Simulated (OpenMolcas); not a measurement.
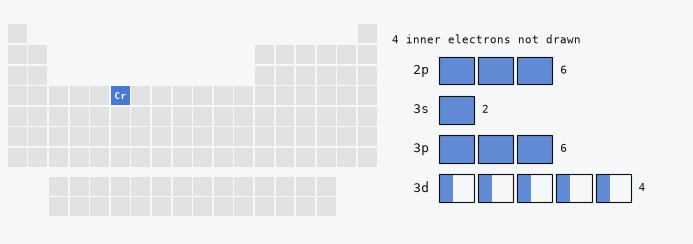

**Figure 1.** Left, the place of chromium in the periodic table; right, the outer shells of the leading configuration of the lowest level: a box for each of the 2l + 1 orbitals, shaded by the share of the shell that is filled, with the electron count at the right.

**Multiconfigurational calculation: Cr²⁺ (part 1 of 2)**

Cr²⁺, among 2 point charges of −2 e at 1.93 Å, linear (D∞h), whose field is part of the energies. Computed at this level: state-averaged CASSCF, active space 4 electrons in the shell 3d, basis ANO-RCC-VDZP, DKH2 scalar Hamiltonian, spin-orbit coupling by RASSI with atomic mean-field integrals (OpenMolcas).

## Summary

```tsv
quantity	value
outcome	converged
energy of the lowest spin-free term	−1051.11920 hartree
energy of the lowest spin-orbit level	−1051.11933 hartree
largest spread among components of a term	0.0 cm⁻¹
hardware	1 thread of Arm Neoverse V1, 24 GiB of memory available, shared host
wall time	24 s
```

## Notes

Without dynamic correlation the splittings between terms come out too large, often by 20 to 50 %. Limits: point charges lack covalency, field too small at true ligand charges; small active space favours high spin, ground spin may be wrong.

## Input file
```
&GATEWAY
Coord
1

Cr 0.0 0.0 0.0
Basis=ANO-RCC-VDZP
Group=XYZ
NoMove
AngMom=0.0 0.0 0.0
AMFI
XField
1 Angstrom 0
0.000000 0.000000 1.930000 -2.000000
&SEWARD
&RASSCF
FileOrb=start.orb
Symmetry=1
Spin=5
nActEl=4 0 0
Inactive=3 6
Ras2=5 0
CIRoot=5 5 1
SDav=5
CIMx=300
Iter=120 100
PrWF=0.3
OrbListing=Nothing
MaxOrb=0
>>> COPY $Project.JobIph JOB001
&RASSCF
FileOrb=start.orb
Symmetry=1
Spin=3
nActEl=4 0 0
Inactive=3 6
Ras2=5 0
CIRoot=45 45 1
SDav=45
CIMx=300
Iter=120 100
PrWF=0.3
OrbListing=Nothing
MaxOrb=0
>>> COPY $Project.JobIph JOB002
&RASSCF
FileOrb=start.orb
Symmetry=1
Spin=1
nActEl=4 0 0
Inactive=3 6
Ras2=5 0
CIRoot=50 50 1
SDav=50
CIMx=300
Iter=120 100
PrWF=0.3
OrbListing=Nothing
MaxOrb=0
>>> COPY $Project.JobIph JOB003
&RASSI
NrOfJobIphs=3 5 45 50
1 2 3 4 5
1 2 3 4 5 6 7 8 9 10 11 12 13 14 15 16 17 18 19 20 21 22 23 24 25 26 27
28 29 30 31 32 33 34 35 36 37 38 39 40 41 42 43 44 45
1 2 3 4 5 6 7 8 9 10 11 12 13 14 15 16 17 18 19 20 21 22 23 24 25 26 27
28 29 30 31 32 33 34 35 36 37 38 39 40 41 42 43 44 45 46 47 48 49 50
IphNames
JOB001
JOB002
JOB003
EJob
SpinOrbit
DIPRint=1.0
SOCoupling=1000.0
Subsets=2
Property=9
'ANGMOM' 1 'ANGMOM' 2 'ANGMOM' 3 'MLTPL  1' 1 'MLTPL  1' 2 'MLTPL  1' 3
'AMFI' 1 'AMFI' 2 'AMFI' 3
SOProperty=3
'ANGMOM' 1 'ANGMOM' 2 'ANGMOM' 3
```

The file start.orb holds starting orbitals from an earlier step. A driver script formed the levels outside the program, from RASSI's spin-orbit matrix and the active-space energies, averaged over the components of each term or state.

Run as:
```bash
OMP_NUM_THREADS=1 MOLCAS_MEM=1689 MOLCAS_PROJECT=a pymolcas a.inp > a.log  # once for each step of the input, in one work folder
```

## Log (extracts)
```
--- SEWARD ---
Basis set label: CR.ANO-RCC...5S4P2D1F.

      Electronic valence basis set:
      ------------------
      Associated Effective Charge  24.000000 au
      Associated Actual Charge     24.000000 au
      Nuclear Model: Point charge

      Shell  nPrim  nBasis  Cartesian Spherical Contaminant
         s      21       5        X
         p      15       4        X
         d      10       2                 X
         f       6       1                 X
                  Relativistic Douglas-Kroll-Hess integrals:
                    - DKH order of Hamiltonian: 2
                    - DKH order of Properties : 0
                  Atomic mean-field integrals
--- RASSCF ---
Wave function specifications:
      -----------------------------

      Number of closed shell electrons          18
      Number of electrons in active shells       4
      Max number of holes in RAS1 space          0
      Max nr of electrons in RAS3 space          0
      Number of inactive orbitals                9
      Number of active orbitals                  5
      Number of secondary orbitals              20
      Spin quantum number                      2.0
      State symmetry                             1
Orbital specifications:
      -----------------------

      Symmetry species                           1   2
                                                ag  au
      Frozen orbitals                            0   0
      Inactive orbitals                          3   6
      Active orbitals                            5   0
      RAS1 orbitals                              0   0
      RAS2 orbitals                              5   0
      RAS3 orbitals                              0   0
      Secondary orbitals                         7  13
      Deleted orbitals                           0   0
      Number of basis functions                 15  19
      Number of CSFs                             5
      Number of root(s) required                 5
      Iter CI   SX   CI       RASSCF       Energy    max ROT     max BLB   max BLB  Level Ln srch  Step   QN
          iter iter root      energy       change     param      element    value   shift minimum  type update
 Nr of preliminary CI iterations:   1
      Total energies have been shifted. Add                -1000.00 au
        1   1    7    0   -50.98740077    0.00E+00  -1.31E-01*   6  12 2 -2.08E-01*  0.33   0.00    SX    NO
        2   1    8    0   -51.06868833   -8.13E-02*  1.13E-01*   5  11 2  1.38E-01*  0.45   0.00    SX    NO
        3   1    7    0   -51.08335257   -1.47E-02*  3.62E-02    6  12 2 -5.10E-02*  0.34   0.00    SX    NO
        4   1    7    0   -51.08681014   -3.46E-03*  3.90E-02    5  11 2  2.21E-02*  0.36   0.00    SX    NO
        5   1    7    0   -51.08791587   -1.11E-03*  2.44E-02    6  12 2 -1.52E-02*  0.32   0.97    QN   YES
        6   1    6    0   -51.08841576   -5.00E-04*  2.47E-02    6  12 2 -7.46E-03*  0.32   2.07    LS   YES
        7   1    6    0   -51.08859516   -1.79E-04* -3.44E-03    6  13 1 -2.32E-03*  0.31   1.06    QN   YES
        8   1    5    0   -51.08860644   -1.13E-05* -8.60E-04    6  13 1 -6.36E-04*  0.31   1.39    QN   YES
        9   1    4    0   -51.08860762   -1.17E-06*  2.13E-05    6  12 2  4.77E-05   0.31   1.01    QN   YES
       10   1    4    0   -51.08860762   -2.12E-09   5.71E-06    6  12 2  1.05E-05   0.31   1.23    QN   YES
      Convergence after 10 iterations
       11   1    4    0   -51.08860762   -1.20E-10   5.71E-06    3   9 1 -8.97E-07   0.31   1.23    QN   YES
      Natural orbitals and occupation numbers for root  1
      sym 1:   1.000000   1.000000  -0.000000   1.000000   1.000000
      Natural orbitals and occupation numbers for root  2
      sym 1:   1.000000   1.000000   1.000000  -0.000000   1.000000
      Natural orbitals and occupation numbers for root  3
      sym 1:   1.000000  -0.000000   1.000000   1.000000   1.000000
::    RASSCF root number  1 Total energy:  -1051.11919527
::    RASSCF root number  2 Total energy:  -1051.10399663
::    RASSCF root number  3 Total energy:  -1051.10399663
::    RASSCF root number  4 Total energy:  -1051.05792478
::    RASSCF root number  5 Total energy:  -1051.05792478
--- RASSCF ---
Wave function specifications:
      -----------------------------

      Number of closed shell electrons          18
      Number of electrons in active shells       4
      Max number of holes in RAS1 space          0
      Max nr of electrons in RAS3 space          0
      Number of inactive orbitals                9
      Number of active orbitals                  5
      Number of secondary orbitals              20
      Spin quantum number                      1.0
      State symmetry                             1
Orbital specifications:
      -----------------------

      Symmetry species                           1   2
                                                ag  au
      Frozen orbitals                            0   0
      Inactive orbitals                          3   6
      Active orbitals                            5   0
      RAS1 orbitals                              0   0
      RAS2 orbitals                              5   0
      RAS3 orbitals                              0   0
      Secondary orbitals                         7  13
      Deleted orbitals                           0   0
      Number of basis functions                 15  19
      Number of CSFs                            45
      Number of root(s) required                45
      Iter CI   SX   CI       RASSCF       Energy    max ROT     max BLB   max BLB  Level Ln srch  Step   QN
          iter iter root      energy       change     param      element    value   shift minimum  type update
 Nr of preliminary CI iterations:   1
      Total energies have been shifted. Add                -1000.00 au
        1   1    6    0   -50.95713395    0.00E+00   2.55E-02    4  11 1 -1.50E-02*  0.30   0.00    SX    NO
        2   1    7    0   -50.95836891   -1.23E-03* -5.60E-03    4  11 2 -2.26E-02*  0.27   0.00    SX    NO
        3   1    6    0   -50.95858015   -2.11E-04*  7.93E-03    5  10 2  7.02E-03*  0.28   0.00    SX    NO
        4   1    6    0   -50.95864021   -6.01E-05* -2.28E-03    6  12 2 -6.14E-03*  0.27   0.00    SX    NO
        5   1    6    0   -50.95866003   -1.98E-05*  1.81E-03    5  10 2  2.93E-03*  0.28   0.66    QN   YES
        6   1    5    0   -50.95866980   -9.77E-06* -1.13E-03    6   9 1  3.50E-04*  0.28   1.10    QN   YES
        7   1    5    0   -50.95867060   -8.03E-07* -9.54E-04    6  12 2 -1.72E-04*  0.28   1.84    LS   YES
        8   1    5    0   -50.95867081   -2.12E-07*  1.53E-04    6  12 2 -2.74E-04*  0.28   1.00    QN   YES
        9   1    4    0   -50.95867090   -8.92E-08* -3.37E-05    6  12 2 -3.50E-05   0.28   1.21    QN   YES
       10   1    3    0   -50.95867090   -3.07E-09   1.32E-06    3  10 1  4.52E-06   0.28   1.03    QN   YES
      Convergence after 10 iterations
       11   1    3    0   -50.95867090   -2.66E-11   1.32E-06    5  10 2  1.32E-06   0.28   1.03    QN   YES
      Natural orbitals and occupation numbers for root  1
      sym 1:   1.263761   0.619249   0.233979   0.619249   1.263761
      Natural orbitals and occupation numbers for root  2
      sym 1:   1.263761   0.619249   0.233979   0.619249   1.263761
      Natural orbitals and occupation numbers for root  3
      sym 1:   0.911664   0.145278   0.998061   0.145278   1.799719
::    RASSCF root number  1 Total energy:  -1051.03491366
::    RASSCF root number  2 Total energy:  -1051.03491366
::    RASSCF root number  3 Total energy:  -1051.02811679
::    RASSCF root number  4 Total energy:  -1051.02811679
::    RASSCF root number  5 Total energy:  -1051.02664564
::    RASSCF root number  6 Total energy:  -1051.02664564
::    RASSCF root number  7 Total energy:  -1051.02662088
::    RASSCF root number  8 Total energy:  -1051.02662088
::    RASSCF root number  9 Total energy:  -1051.01955735
::    RASSCF root number 10 Total energy:  -1051.01955735
::    RASSCF root number 11 Total energy:  -1051.01355548
::    RASSCF root number 12 Total energy:  -1051.01012332
::    RASSCF root number 13 Total energy:  -1051.01012332
::    RASSCF root number 14 Total energy:  -1051.00780562
::    RASSCF root number 15 Total energy:  -1051.00780562
::    RASSCF root number 16 Total energy:  -1051.00133373
::    RASSCF root number 17 Total energy:  -1051.00133373
::    RASSCF root number 18 Total energy:  -1051.00058838
::    RASSCF root number 19 Total energy:  -1050.99940944
::    RASSCF root number 20 Total energy:  -1050.99397249
::    RASSCF root number 21 Total energy:  -1050.99397249
::    RASSCF root number 22 Total energy:  -1050.97562044
::    RASSCF root number 23 Total energy:  -1050.96580815
::    RASSCF root number 24 Total energy:  -1050.96580814
::    RASSCF root number 25 Total energy:  -1050.96559480
::    RASSCF root number 26 Total energy:  -1050.96559480
::    RASSCF root number 27 Total energy:  -1050.95984952
::    RASSCF root number 28 Total energy:  -1050.95984952
::    RASSCF root number 29 Total energy:  -1050.95585086
::    RASSCF root number 30 Total energy:  -1050.95585086
--- RASSCF ---
Wave function specifications:
      -----------------------------

      Number of closed shell electrons          18
      Number of electrons in active shells       4
      Max number of holes in RAS1 space          0
      Max nr of electrons in RAS3 space          0
      Number of inactive orbitals                9
      Number of active orbitals                  5
      Number of secondary orbitals              20
      Spin quantum number                      0.0
      State symmetry                             1
Orbital specifications:
      -----------------------

      Symmetry species                           1   2
                                                ag  au
      Frozen orbitals                            0   0
      Inactive orbitals                          3   6
      Active orbitals                            5   0
      RAS1 orbitals                              0   0
      RAS2 orbitals                              5   0
      RAS3 orbitals                              0   0
      Secondary orbitals                         7  13
      Deleted orbitals                           0   0
      Number of basis functions                 15  19
      Number of CSFs                            50
      Number of root(s) required                50
      Iter CI   SX   CI       RASSCF       Energy    max ROT     max BLB   max BLB  Level Ln srch  Step   QN
          iter iter root      energy       change     param      element    value   shift minimum  type update
 Nr of preliminary CI iterations:   1
      Total energies have been shifted. Add                -1000.00 au
        1   1    5    0   -50.89444442    0.00E+00   1.21E-02    5  14 1  6.93E-03*  0.27   0.00    SX    NO
        2   1    6    0   -50.89472459   -2.80E-04*  2.58E-03    4  11 2 -1.13E-02*  0.26   0.00    SX    NO
        3   1    6    0   -50.89477345   -4.89E-05*  3.79E-03    6  12 2  4.12E-03*  0.26   0.00    SX    NO
        4   1    6    0   -50.89478862   -1.52E-05* -1.13E-03    6  12 2 -3.39E-03*  0.26   0.00    SX    NO
        5   1    6    0   -50.89479414   -5.52E-06*  8.46E-04    4  11 2  1.85E-03*  0.26   0.62    QN   YES
        6   1    5    0   -50.89479753   -3.39E-06*  2.64E-04    6   9 1  9.42E-05   0.26   1.02    QN   YES
        7   1    5    0   -50.89479758   -5.29E-08*  2.77E-04    6   9 1  4.71E-05   0.26   2.05    LS   YES
        8   1    4    0   -50.89479760   -1.88E-08*  1.41E-05    6  12 2 -3.61E-05   0.26   1.00    QN   YES
        9   1    3    0   -50.89479760   -2.54E-09   3.00E-06    5   7 2 -3.47E-06   0.26   1.12    QN   YES
      Convergence after  9 iterations
       10   1    3    0   -50.89479760   -6.12E-11   3.00E-06    4  11 2  1.42E-06   0.26   1.12    QN   YES
      Natural orbitals and occupation numbers for root  1
      sym 1:   1.000000   1.000000   0.000000   1.000000   1.000000
      Natural orbitals and occupation numbers for root  2
      sym 1:   1.000000   1.000000  -0.000000   1.000000   1.000000
      Natural orbitals and occupation numbers for root  3
      sym 1:   1.300473   0.518837   0.361380   0.518837   1.300473
::    RASSCF root number  1 Total energy:  -1050.98961227
::    RASSCF root number  2 Total energy:  -1050.98961227
::    RASSCF root number  3 Total energy:  -1050.98689537
::    RASSCF root number  4 Total energy:  -1050.98198581
::    RASSCF root number  5 Total energy:  -1050.98198581
::    RASSCF root number  6 Total energy:  -1050.97975755
::    RASSCF root number  7 Total energy:  -1050.97975755
::    RASSCF root number  8 Total energy:  -1050.97424043
::    RASSCF root number  9 Total energy:  -1050.97424043
::    RASSCF root number 10 Total energy:  -1050.97395267
::    RASSCF root number 11 Total energy:  -1050.97395267
::    RASSCF root number 12 Total energy:  -1050.96588403
::    RASSCF root number 13 Total energy:  -1050.96588403
::    RASSCF root number 14 Total energy:  -1050.96415651
::    RASSCF root number 15 Total energy:  -1050.96415651
::    RASSCF root number 16 Total energy:  -1050.95634833
::    RASSCF root number 17 Total energy:  -1050.95545366
::    RASSCF root number 18 Total energy:  -1050.95545366
::    RASSCF root number 19 Total energy:  -1050.95095587
::    RASSCF root number 20 Total energy:  -1050.95095587
::    RASSCF root number 21 Total energy:  -1050.95016145
::    RASSCF root number 22 Total energy:  -1050.95016145
::    RASSCF root number 23 Total energy:  -1050.94371680
::    RASSCF root number 24 Total energy:  -1050.94191851
::    RASSCF root number 25 Total energy:  -1050.94191851
::    RASSCF root number 26 Total energy:  -1050.92229527
::    RASSCF root number 27 Total energy:  -1050.92229527
::    RASSCF root number 28 Total energy:  -1050.91586538
::    RASSCF root number 29 Total energy:  -1050.91586538
::    RASSCF root number 30 Total energy:  -1050.89270654
```

(Continued in part 2.)
